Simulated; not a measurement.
Input

```
crystal:
  lattice:
    - [3.191, 0.0, 0.0]
    - [0.0, 3.2230000535, 0.0]
    - [0.0, 0.0, 24.3039997422]
  atoms:
    - { symbol: Mo, position: [0.0, 0.5, 0.3085911817] }
    - { symbol: P, position: [0.5, 0.0, 0.3468729453] }
    - { symbol: Mo, position: [0.0, 0.0, 0.4234364727] }
    - { symbol: P, position: [0.5, 0.5, 0.4617182363] }
    - { symbol: Mo, position: [0.0, 0.5, 0.5382817637] }
    - { symbol: P, position: [0.5, 0.0, 0.5765635273] }
    - { symbol: Mo, position: [0.0, 0.0, 0.6531270547] }
    - { symbol: P, position: [0.5, 0.5, 0.6914088183] }
hamiltonian:
  xc: pbe
  pseudopotentials: { kind: paw }
kpoints:
  mp_grid: { grid: [8, 8, 1] }
scf:
  occupations: { method: fermi_dirac, width: 0.05 }
output:
  forces: true
  eigenvalues: true
  write_density: true
  write_potential: true
  elf: true
  volumetric_format: npy
```

Launched as:

```sh
dft run input.yaml --threads 4 --pin off --max-ram 11264MiB --backend cpu --events-out ev --progress --plain --runs-dir out
```

Not relaxed (largest force 1.7 eV/Å).

The calculation used Kohn-Sham DFT of a periodic cell, PBE, built-in PAW.

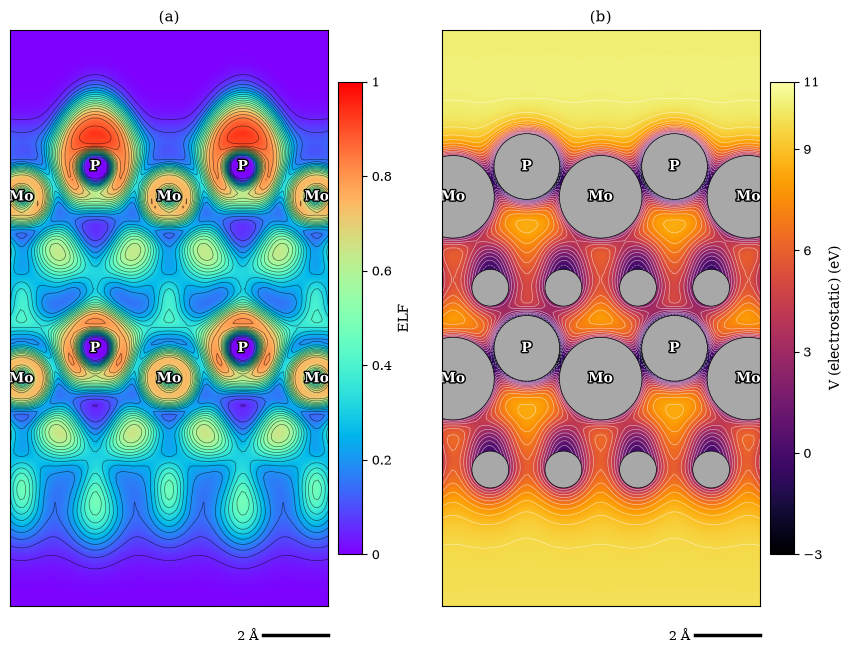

MoP (slab). (a) ELF; (b) electrostatic potential (local pseudopotential plus Hartree) felt by an electron on the (110) plane of the calculation cell, a cut from vacuum to vacuum. Grey discs cover the atomic cores in the potential map.

What do the fields say about this system?

Answer.
- The plane passes through Mo and P nuclei.
- Mo–P (2.45 Å): the ELF peaks at about 0.80 in the valence shell of P, 0.8 Å from its nucleus, and is about 0.45 at the midpoint.
- The features right at Mo lie inside the PAW spheres, where the map follows smoothed inner orbitals and isn't to be read closely.
- Outside the cores the potential energy rises away from the atoms and is highest in the vacuum; its zero is arbitrary.

Does the calculation give a band gap?

Answer. It is metallic or semimetallic at this level of theory: no gap opens.

Cost: the run behind this (8 atoms in its input) took 9.2 s of wall time on 4 threads of Arm Neoverse V2, with a peak memory of 0.66 GiB. The host was shared, and the program was a development build.
